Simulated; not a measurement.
Ti$_{12}$H$_{7}$N$_{13}$Cl$_{4}$: geometry relaxation (part 1 of 3)

Ti$_{12}$H$_{7}$N$_{13}$Cl$_{4}$ (slab, 36 atoms in the cell), computed with DFT PBE+D3(BJ), scalar-relativistic, plane waves, PAW, no spin polarisation.

The structure derives from an entry of the Crystallography Open Database. The input holds or restrains some coordinates. Forces given for the steps count only the free coordinates. It belongs to a series of runs on one base structure; here: 1 NH3 a cell, tilted, over a bridge Cl-Cl site.

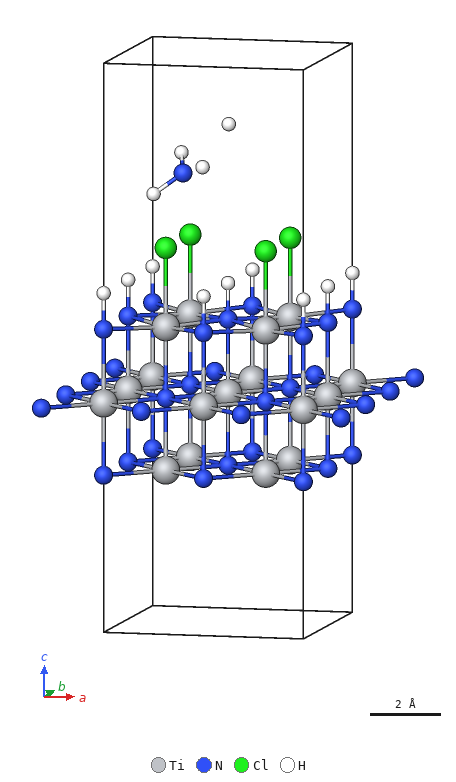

*The structure as given in the input (ball-and-stick view of the cell of the calculation, with the vacuum cut short, seen slightly off an axis; bonded neighbours outside the cell are drawn too). An atom can appear more than once, as a periodic image.*

**The input**
```yaml
crystal:
  lattice:
    - [5.9476498272, 0.0, 0.0]
    - [0.0, 5.9476498272, 0.0]
    - [0.0, 0.0, 26.0900235249]
  atoms:
    - { symbol: Ti, position: [0.25, 0.25, 0.3066306165] }
    - { symbol: Ti, position: [0.25, 0.75, 0.3066306165] }
    - { symbol: Ti, position: [0.75, 0.25, 0.3066306165] }
    - { symbol: Ti, position: [0.75, 0.75, 0.3066306165] }
    - { symbol: "N", position: [0.5, 0.5, 0.3066306165] }
    - { symbol: "N", position: [0.5, 0.0, 0.3066306165] }
    - { symbol: "N", position: [0.0, 0.5, 0.3066306165] }
    - { symbol: "N", position: [0.0, 0.0, 0.3066306165] }
    - { symbol: Ti, position: [0.5, 0.5, 0.387228925] }
    - { symbol: Ti, position: [0.5, 0.0, 0.387228925] }
    - { symbol: Ti, position: [0.0, 0.5, 0.387228925] }
    - { symbol: Ti, position: [0.0, 0.0, 0.387228925] }
    - { symbol: "N", position: [0.75, 0.75, 0.387228925] }
    - { symbol: "N", position: [0.75, 0.25, 0.387228925] }
    - { symbol: "N", position: [0.25, 0.75, 0.387228925] }
    - { symbol: "N", position: [0.25, 0.25, 0.387228925] }
    - { symbol: Ti, position: [0.75, 0.75, 0.4667347017] }
    - { symbol: Ti, position: [0.75, 0.25, 0.4667347017] }
    - { symbol: Ti, position: [0.25, 0.75, 0.4667347017] }
    - { symbol: Ti, position: [0.25, 0.25, 0.4667347017] }
    - { symbol: "N", position: [0.0, 0.0, 0.4697857066] }
    - { symbol: "N", position: [0.0, 0.5, 0.4697857066] }
    - { symbol: "N", position: [0.5, 0.0, 0.4697857066] }
    - { symbol: "N", position: [0.5, 0.5, 0.4697857066] }
    - { symbol: Cl, position: [0.75, 0.75, 0.555134503] }
    - { symbol: Cl, position: [0.75, 0.25, 0.555134503] }
    - { symbol: Cl, position: [0.25, 0.75, 0.555134503] }
    - { symbol: Cl, position: [0.25, 0.25, 0.555134503] }
    - { symbol: H, position: [0.0, 0.0, 0.510151203] }
    - { symbol: H, position: [0.0, 0.5, 0.510151203] }
    - { symbol: H, position: [0.5, 0.0, 0.510151203] }
    - { symbol: H, position: [0.5, 0.5, 0.510151203] }
    - { symbol: "N", position: [0.3862923804, 0.0459751633, 0.6459393273] }
    - { symbol: H, position: [0.3415330383, 0.1956620116, 0.6642221778] }
    - { symbol: H, position: [0.25, 0.0, 0.622976527] }
    - { symbol: H, position: [0.399931012, -0.0762815035, 0.6745058021] }
basis:
  ecutwfc: 420
kpoints:
  mp_grid: { grid: [3, 3, 1] }
hamiltonian:
  xc: pbe
  dispersion: d3bj
scf:
  occupations: { method: gaussian, width: 0.1 }
output:
  forces: true
  eigenvalues: true
  write_density: true
  write_potential: true
  elf: true
  volumetric_format: npy
relax:
  adjacent_minimum: "off"
  f_tol: 0.04
  max_steps: 100
  constraints: [{ sites: [0, 1, 2, 3, 4, 5, 6, 7, 8, 9, 10, 11, 12, 13, 14, 15] }]
efield:
  axis: 3
  dipole_correction: true
  ramp_width: 0.04
```

Hardware: 8 threads of Intel Xeon (Sapphire Rapids), 192 GiB of memory available, shared host.

Launch command:
```bash
dft run input.yaml --threads 8 --pin off --max-ram 20480MiB --backend cpu --events-out ev --progress --plain --runs-dir out
```

**The program's output**
```
Engine: dft, x86_64-unknown-linux-gnu
Pseudopotentials: kind: paw
Pseudopotential: Ti, paw, valence charge 12, recommended cutoff 420 eV (normal), Ti.paw
Pseudopotential: N, paw, valence charge 5, recommended cutoff 420 eV (normal), N.paw
Pseudopotential: Cl, paw, valence charge 7, recommended cutoff 420 eV (normal), Cl.paw
Pseudopotential: H, paw, valence charge 1, recommended cutoff 420 eV (normal), H.paw
Functional definition: PBE
  parameter kappa = 0.804
  parameter beta = 0.06672455060314922
  exchange = pbe_x(kappa = kappa, mu = beta*pi^2/3)
  correlation = pbe_c(beta = beta)
Crystal: 36 atoms, lattice volume = 922.923 Å³
Basis set: ecut = 420 eV, 17927 PW (Γ), exchange–correlation on 80×80×360 points (8 copies of the dense FFT grid, shifted against one another)
Bands: 158, of which v1, the nominal top of the filled ones, is band 122 counted from 1 (121 counted from 0)
Symmetry: 1 space group operations
Space group: P1 (ITA 1), of the structure as read, at distance tolerance 9.7e-5 Å
k-points: 5 of 9 (time reversal used)
Non-local potential: Ti, projectors of the file, l = 0: 3, l = 1: 2, l = 2: 3, l = 3: 1
Non-local potential: N, projectors of the file, l = 0: 2, l = 1: 2, l = 2: 1
Non-local potential: Cl, projectors of the file, l = 0: 2, l = 1: 2, l = 2: 2
Non-local potential: H, projectors of the file, l = 0: 2, l = 1: 1
PAW form: soft (Blöchl's): semilocal exchange-correlation on the pseudo side does not see the compensation charge
PAW one-centre angular grid: Ti, 590 points (default); XC on 64 Gauss nodes
PAW one-centre angular grid: N, 110 points (default); XC on 64 Gauss nodes
PAW one-centre angular grid: Cl, 110 points (default); XC on 64 Gauss nodes
PAW one-centre angular grid: H, 110 points (default); XC on 64 Gauss nodes
Initial density: superposition of atomic densities (neutral atoms: chi_scale 0, normalization atom), corrected by the library's trained network
Initial wavefunctions: pseudopotential atomic-orbital guess
Functional: x = pbe(κ = 0.804, μ = 0.2195149727645171), c = pbe(β = 0.06672455060314922)
SCF iter   1: F=—  HF=-39466.904767 eV  |F-HF|=—  |Δ(HF+E_count)|=         —  Δρ=1.56e-2  dr2=2.68e1  ethr=1.77e-3  p=-0.611 e·Å  D=-1.20e-1 V/Å  ΔV_dip=3.13 eV  dr2_dipole=7.37e0  V_vac-E_F(+/−)=5.52/2.40 eV  ⟨swp⟩=7.6  Hψ=3746  notcnv=0
efield: sawtooth ramp at fractional position 0.9706 (placed from the atoms, in the widest stretch of the axis that holds none; the zero of the levels goes with the place), width 0.0400; the density the first Hamiltonian is built on has a dipole p = -0.611 e·Å; the dipole correction subtracts the counter field D = -1.20e-1 V/Å, which shifts the + side's vacuum level by +3.13 eV against the − side's; the planar-averaged density in the ramp window peaks in size at 5.5e-6 e/Å³
preconditioner: auto → LDOS  [insulator: Δε(μ)=0.132 eV  Ē_g=8.403 eV  σ=0.100 eV  W_gap=0.65  n_scr=150 (ndim 8)  ℏωp=14.9 eV  f_vac=0.597  D(μ)=9.96/eV (n_scr^D=38)  ε∞_Penn≈4.1  β→1.0]
SCF iter   2: F=—  HF=-39466.615784 eV  |F-HF|=—  |Δ(HF+E_count)|=   2.89e-1  Δρ=1.20e-2  dr2=8.94e0  ethr=1.77e-3  p=-0.447 e·Å  D=-8.76e-2 V/Å  ΔV_dip=2.28 eV  dr2_dipole=2.65e0  V_vac-E_F(+/−)=4.72/2.43 eV  ⟨swp⟩=2.0  Hψ=1181  notcnv=0  defer=132
SCF iter   3: F=—  HF=-39466.287697 eV  |F-HF|=—  |Δ(HF+E_count)|=   3.28e-1  Δρ=4.81e-3  dr2=1.83e0  ethr=1.77e-3  p=-0.524 e·Å  D=-1.03e-1 V/Å  ΔV_dip=2.68 eV  dr2_dipole=4.65e-1  V_vac-E_F(+/−)=5.14/2.46 eV  ⟨swp⟩=2.0  Hψ=943  notcnv=0  defer=111
SCF iter   4: F=—  HF=-39466.239148 eV  |F-HF|=—  |Δ(HF+E_count)|=   4.85e-2  Δρ=1.20e-3  dr2=3.62e-2  ethr=7.49e-4  p=-0.535 e·Å  D=-1.05e-1 V/Å  ΔV_dip=2.73 eV  dr2_dipole=3.17e-3  V_vac-E_F(+/−)=5.17/2.43 eV  ⟨swp⟩=2.0  Hψ=706  notcnv=0  defer=135
SCF iter   5: F=—  HF=-39466.239253 eV  |F-HF|=—  |Δ(HF+E_count)|=   1.05e-4  Δρ=4.25e-4  dr2=5.76e-3  ethr=1.48e-5  p=-0.552 e·Å  D=-1.08e-1 V/Å  ΔV_dip=2.82 eV  dr2_dipole=9.96e-4  V_vac-E_F(+/−)=5.20/2.38 eV  ⟨swp⟩=2.0  Hψ=1241  notcnv=0  defer=104
SCF iter   6: F=—  HF=-39466.239290 eV  |F-HF|=—  |Δ(HF+E_count)|=   3.68e-5  Δρ=2.59e-4  dr2=1.31e-3  ethr=2.36e-6  p=-0.551 e·Å  D=-1.08e-1 V/Å  ΔV_dip=2.82 eV  dr2_dipole=1.54e-4  V_vac-E_F(+/−)=5.17/2.36 eV  ⟨swp⟩=3.0  Hψ=1245  notcnv=0  defer=103
SCF iter   7: F=-39466.239196 eV  HF=-39466.239196 eV  |F-HF|=7.81e-7  |Δ(HF+E_count)|=   9.33e-5  Δρ=5.11e-5  dr2=3.44e-5  ethr=1.64e-8  p=-0.553 e·Å  D=-1.08e-1 V/Å  ΔV_dip=2.83 eV  dr2_dipole=1.11e-6  V_vac-E_F(+/−)=5.18/2.35 eV  ⟨swp⟩=22.2  Hψ=8951  notcnv=0
SCF 1 converged in 7 iterations: F = -39466.239196 eV  dr2 = 3.44e-5
  greatest PAW one-centre occupation: 0.999 electrons in one spin orbital (limit 2), on the Ti atom at site 17 (counted from 0), in its partial waves of l = 0
relax step   1: F+E_penalty+E_count = -39466.23919553 eV  Δ(F+E_penalty+E_count) = +0.000e0 eV  max|allowed force component| = 9.506e-1 eV/Å  Δτ_max = 0.0000 Å  (7 SCF iters, dr2 threshold 4.00e-5 eV, accepted)
Initial density: handed on by an earlier stage of this run
Initial wavefunctions: those handed on with the density
iter 1 solved again at ethr=2.02e-4 eV; its pass at ethr=3.10e-3 eV (dr2=4.92e-1 eV) is discarded
SCF iter   1: F=—  HF=-39466.502067 eV  |F-HF|=—  |Δ(HF+E_count)|=         —  Δρ=1.03e-2  dr2=5.03e-1  ethr=2.02e-4  p=-0.553 e·Å  D=-1.08e-1 V/Å  ΔV_dip=2.83 eV  dr2_dipole=2.35e-3  V_vac-E_F(+/−)=5.18/2.36 eV  ⟨swp⟩=1.6  Hψ=2830  notcnv=0
efield: sawtooth ramp at fractional position 0.9706 (handed on by an earlier solve), width 0.0400; the density the first Hamiltonian is built on has a dipole p = -0.553 e·Å; the dipole correction subtracts the counter field D = -1.08e-1 V/Å, which shifts the + side's vacuum level by +2.83 eV against the − side's; the planar-averaged density in the ramp window peaks in size at 7.2e-6 e/Å³
preconditioner: auto → LDOS  [metal: Δε(μ)=0.102 eV  Ē_g=8.526 eV  σ=0.100 eV  W_gap=0.48  n_scr=150 (ndim 8)  ℏωp=14.9 eV  f_vac=0.596  D(μ)=12.18/eV (n_scr^D=60)  β→1.0]
SCF iter   2: F=—  HF=-39466.507609 eV  |F-HF|=—  |Δ(HF+E_count)|=   5.54e-3  Δρ=5.16e-3  dr2=3.36e-1  ethr=2.02e-4  p=-0.636 e·Å  D=-1.25e-1 V/Å  ΔV_dip=3.25 eV  dr2_dipole=5.33e-3  V_vac-E_F(+/−)=5.59/2.34 eV  ⟨swp⟩=4.0  Hψ=1522  notcnv=0
SCF iter   3: F=—  HF=-39466.398965 eV  |F-HF|=—  |Δ(HF+E_count)|=   1.09e-1  Δρ=9.53e-4  dr2=1.25e-2  ethr=1.38e-4  p=-0.587 e·Å  D=-1.15e-1 V/Å  ΔV_dip=3.00 eV  dr2_dipole=1.72e-3  V_vac-E_F(+/−)=5.34/2.34 eV  ⟨swp⟩=3.0  Hψ=1539  notcnv=0  defer=3
SCF iter   4: F=—  HF=-39466.398102 eV  |F-HF|=—  |Δ(HF+E_count)|=   8.63e-4  Δρ=4.04e-4  dr2=5.39e-3  ethr=5.13e-6  p=-0.549 e·Å  D=-1.08e-1 V/Å  ΔV_dip=2.81 eV  dr2_dipole=7.09e-4  V_vac-E_F(+/−)=5.14/2.34 eV  ⟨swp⟩=3.0  Hψ=1092  notcnv=0  defer=3
SCF iter   5: F=—  HF=-39466.397319 eV  |F-HF|=—  |Δ(HF+E_count)|=   7.83e-4  Δρ=1.22e-4  dr2=1.24e-4  ethr=2.21e-6  p=-0.559 e·Å  D=-1.10e-1 V/Å  ΔV_dip=2.86 eV  dr2_dipole=6.81e-7  V_vac-E_F(+/−)=5.20/2.34 eV  ⟨swp⟩=2.0  Hψ=1102  notcnv=0
SCF iter   6: F=-39466.397333 eV  HF=-39466.397311 eV  |F-HF|=2.14e-5  |Δ(HF+E_count)|=   7.11e-6  Δρ=2.64e-5  dr2=4.15e-6  ethr=2.31e-8  p=-0.560 e·Å  D=-1.10e-1 V/Å  ΔV_dip=2.87 eV  dr2_dipole=3.48e-7  V_vac-E_F(+/−)=5.20/2.34 eV  ⟨swp⟩=20.2  Hψ=8745  notcnv=0
SCF 2 converged in 6 iterations: F = -39466.397333 eV  dr2 = 4.15e-6
  greatest PAW one-centre occupation: 0.999 electrons in one spin orbital (limit 2), on the Ti atom at site 19 (counted from 0), in its partial waves of l = 0
relax step   2: F+E_penalty+E_count = -39466.39733288 eV  Δ(F+E_penalty+E_count) = -1.581e-1 eV  max|allowed force component| = 4.100e-1 eV/Å  Δτ_max = 0.1982 Å  (6 SCF iters, dr2 threshold 5.65e-5 eV, accepted)
[... from here on the SCF iterations and repeated set-up lines of each step are left out, up to the last step ...]
SCF 3 converged in 8 iterations: F = -39466.471467 eV  dr2 = 1.05e-6
relax step   3: F+E_penalty+E_count = -39466.47146675 eV  Δ(F+E_penalty+E_count) = -7.413e-2 eV  max|allowed force component| = 1.513e-1 eV/Å  Δτ_max = 0.1939 Å  (8 SCF iters, dr2 threshold 1.05e-5 eV, accepted)
SCF 4 converged in 11 iterations: F = -39466.502332 eV  dr2 = 3.36e-7
relax step   4: F+E_penalty+E_count = -39466.50233167 eV  Δ(F+E_penalty+E_count) = -3.086e-2 eV  max|allowed force component| = 8.127e-2 eV/Å  Δτ_max = 0.2000 Å  (11 SCF iters, dr2 threshold 3.11e-6 eV, accepted)
SCF 5 converged in 14 iterations: F = -39466.512483 eV  dr2 = 9.23e-10
relax step   5: F+E_penalty+E_count = -39466.51248289 eV  Δ(F+E_penalty+E_count) = -1.015e-2 eV  max|allowed force component| = 1.011e-1 eV/Å  Δτ_max = 0.2000 Å  (14 SCF iters, accepted)
SCF 6 converged in 12 iterations: F = -39466.517453 eV  dr2 = 4.98e-8
relax step   6: F+E_penalty+E_count = -39466.51745349 eV  Δ(F+E_penalty+E_count) = -4.971e-3 eV  max|allowed force component| = 4.387e-2 eV/Å  Δτ_max = 0.2000 Å  (12 SCF iters, dr2 threshold 2.95e-6 eV, accepted)
SCF 7 converged in 10 iterations: F = -39466.515901 eV  dr2 = 2.64e-8
relax step   7: F+E_penalty+E_count = -39466.51590056 eV  Δ(F+E_penalty+E_count) = +1.553e-3 eV  max|allowed force component| = 1.890e-1 eV/Å  Δτ_max = 0.1744 Å  (10 SCF iters, rejected (line search))
SCF 8 converged in 8 iterations: F = -39466.519631 eV  dr2 = 5.39e-8
relax step   8: F+E_penalty+E_count = -39466.51963099 eV  Δ(F+E_penalty+E_count) = -2.178e-3 eV  max|allowed force component| = 6.822e-2 eV/Å  Δτ_max = 0.0856 Å  (8 SCF iters, accepted)
SCF 9 converged in 7 iterations: F = -39466.521617 eV  dr2 = 2.90e-8
relax step   9: F+E_penalty+E_count = -39466.52161686 eV  Δ(F+E_penalty+E_count) = -1.986e-3 eV  max|allowed force component| = 1.068e-1 eV/Å  Δτ_max = 0.0975 Å  (7 SCF iters, accepted)
SCF 10 converged in 5 iterations: F = -39466.523231 eV  dr2 = 1.02e-6
relax step  10: F+E_penalty+E_count = -39466.52323146 eV  Δ(F+E_penalty+E_count) = -1.615e-3 eV  max|allowed force component| = 2.770e-1 eV/Å  Δτ_max = 0.1480 Å  (5 SCF iters, dr2 threshold 1.14e-5 eV, accepted)
SCF 11 converged in 5 iterations: F = -39466.526956 eV  dr2 = 1.63e-6
relax step  11: F+E_penalty+E_count = -39466.52695645 eV  Δ(F+E_penalty+E_count) = -3.725e-3 eV  max|allowed force component| = 2.270e-1 eV/Å  Δτ_max = 0.0936 Å  (5 SCF iters, dr2 threshold 7.67e-5 eV, accepted)
SCF 12 converged in 5 iterations: F = -39466.531810 eV  dr2 = 1.53e-5
relax step  12: F+E_penalty+E_count = -39466.53180960 eV  Δ(F+E_penalty+E_count) = -4.853e-3 eV  max|allowed force component| = 1.451e-2 eV/Å  Δτ_max = 0.1014 Å  (5 SCF iters, dr2 threshold 3.46e-5 eV, accepted)
SCF 13 converged in 4 iterations: F = -39466.531821 eV  dr2 = 3.79e-8
relax step  13: F+E_penalty+E_count = -39466.53182135 eV  Δ(F+E_penalty+E_count) = -1.174e-5 eV  max|allowed force component| = 1.455e-2 eV/Å  Δτ_max = 0.0000 Å  (4 SCF iters, accepted)
SCF 14 converged in 7 iterations: F = -39466.533285 eV  dr2 = 2.42e-8
relax step  14: F+E_penalty+E_count = -39466.53328493 eV  Δ(F+E_penalty+E_count) = -1.464e-3 eV  max|allowed force component| = 1.689e-1 eV/Å  Δτ_max = 0.0893 Å  (7 SCF iters, accepted)
SCF 15 converged in 4 iterations: F = -39466.534062 eV  dr2 = 1.23e-5
relax step  15: F+E_penalty+E_count = -39466.53406230 eV  Δ(F+E_penalty+E_count) = -7.774e-4 eV  max|allowed force component| = 2.352e-1 eV/Å  Δτ_max = 0.0841 Å  (4 SCF iters, dr2 threshold 2.85e-5 eV, accepted)
SCF 16 converged in 4 iterations: F = -39466.535582 eV  dr2 = 3.87e-5
relax step  16: F+E_penalty+E_count = -39466.53558222 eV  Δ(F+E_penalty+E_count) = -1.520e-3 eV  max|allowed force component| = 4.176e-2 eV/Å  Δτ_max = 0.0340 Å  (4 SCF iters, dr2 threshold 5.53e-5 eV, accepted)
SCF 17 converged in 4 iterations: F = -39466.535613 eV  dr2 = 3.64e-8
relax step  17: F+E_penalty+E_count = -39466.53561304 eV  Δ(F+E_penalty+E_count) = -3.082e-5 eV  max|allowed force component| = 4.054e-2 eV/Å  Δτ_max = 0.0000 Å  (4 SCF iters, accepted)
SCF 18 converged in 7 iterations: F = -39466.536154 eV  dr2 = 1.18e-8
relax step  18: F+E_penalty+E_count = -39466.53615379 eV  Δ(F+E_penalty+E_count) = -5.408e-4 eV  max|allowed force component| = 2.146e-2 eV/Å  Δτ_max = 0.0519 Å  (7 SCF iters, accepted)
SCF 19 converged in 8 iterations: F = -39466.536533 eV  dr2 = 1.58e-8
relax step  19: F+E_penalty+E_count = -39466.53653254 eV  Δ(F+E_penalty+E_count) = -3.787e-4 eV  max|allowed force component| = 1.210e-1 eV/Å  Δτ_max = 0.1832 Å  (8 SCF iters, accepted)
SCF 20 converged in 5 iterations: F = -39466.536956 eV  dr2 = 2.08e-7
relax step  20: F+E_penalty+E_count = -39466.53695568 eV  Δ(F+E_penalty+E_count) = -4.231e-4 eV  max|allowed force component| = 4.151e-2 eV/Å  Δτ_max = 0.0114 Å  (5 SCF iters, dr2 threshold 4.10e-6 eV, accepted)
SCF iter   1: F=—  HF=-39466.537785 eV  |F-HF|=—  |Δ(HF+E_count)|=         —  Δρ=4.71e-4  dr2=8.77e-4  ethr=3.89e-6  p=-0.699 e·Å  D=-1.37e-1 V/Å  ΔV_dip=3.57 eV  dr2_dipole=4.04e-6  V_vac-E_F(+/−)=5.92/2.34 eV  ⟨swp⟩=3.0  Hψ=1591  notcnv=0
efield: sawtooth ramp at fractional position 0.9706 (handed on by an earlier solve), width 0.0400; the density the first Hamiltonian is built on has a dipole p = -0.699 e·Å; the dipole correction subtracts the counter field D = -1.37e-1 V/Å, which shifts the + side's vacuum level by +3.57 eV against the − side's; the planar-averaged density in the ramp window peaks in size at 5.8e-6 e/Å³
preconditioner: auto → LDOS  [metal: Δε(μ)=0.096 eV  Ē_g=8.476 eV  σ=0.100 eV  W_gap=0.47  n_scr=150 (ndim 8)  ℏωp=14.9 eV  f_vac=0.593  D(μ)=12.47/eV (n_scr^D=60)  β→1.0]
SCF iter   2: F=—  HF=-39466.537721 eV  |F-HF|=—  |Δ(HF+E_count)|=   6.44e-5  Δρ=1.50e-4  dr2=2.48e-4  ethr=3.60e-7  p=-0.700 e·Å  D=-1.37e-1 V/Å  ΔV_dip=3.58 eV  dr2_dipole=6.20e-7  V_vac-E_F(+/−)=5.92/2.34 eV  ⟨swp⟩=3.0  Hψ=1543  notcnv=0
SCF iter   3: F=—  HF=-39466.537629 eV  |F-HF|=—  |Δ(HF+E_count)|=   9.19e-5  Δρ=2.89e-5  dr2=7.55e-6  ethr=1.02e-7  p=-0.699 e·Å  D=-1.37e-1 V/Å  ΔV_dip=3.58 eV  dr2_dipole=7.18e-8  V_vac-E_F(+/−)=5.92/2.34 eV  ⟨swp⟩=3.0  Hψ=1246  notcnv=0
SCF iter   4: F=—  HF=-39466.537051 eV  |F-HF|=—  |Δ(HF+E_count)|=   5.78e-4  Δρ=1.24e-5  dr2=2.33e-6  ethr=3.09e-9  p=-0.699 e·Å  D=-1.37e-1 V/Å  ΔV_dip=3.58 eV  dr2_dipole=1.34e-8  V_vac-E_F(+/−)=5.92/2.34 eV  ⟨swp⟩=3.0  Hψ=1565  notcnv=0
SCF iter   5: F=—  HF=-39466.537051 eV  |F-HF|=—  |Δ(HF+E_count)|=   3.00e-7  Δρ=3.92e-6  dr2=1.27e-7  ethr=9.53e-10  p=-0.699 e·Å  D=-1.37e-1 V/Å  ΔV_dip=3.58 eV  dr2_dipole=3.31e-8  V_vac-E_F(+/−)=5.92/2.34 eV  ⟨swp⟩=3.0  Hψ=993  notcnv=0
SCF iter   6: F=-39466.537051 eV  HF=-39466.537051 eV  |F-HF|=2.04e-8  |Δ(HF+E_count)|=   4.92e-8  Δρ=1.37e-6  dr2=3.27e-8  ethr=4.10e-11  p=-0.699 e·Å  D=-1.37e-1 V/Å  ΔV_dip=3.58 eV  dr2_dipole=1.50e-9  V_vac-E_F(+/−)=5.92/2.34 eV  ⟨swp⟩=14.0  Hψ=6126  notcnv=0
SCF 21 converged in 6 iterations: F = -39466.537051 eV  dr2 = 3.27e-8
relax step  21: F+E_penalty+E_count = -39466.53705086 eV  Δ(F+E_penalty+E_count) = -9.518e-5 eV  max|allowed force component| = 1.586e-2 eV/Å  Δτ_max = 0.0119 Å  (6 SCF iters, accepted)
```

Time and hardware: the PBE+D3(BJ) relaxation behind this (36 atoms in its input) needed 5.8 min on 8 threads of Intel Xeon Platinum 8488C (Sapphire Rapids). The machine was shared, so the time is rough. The program was a development build.
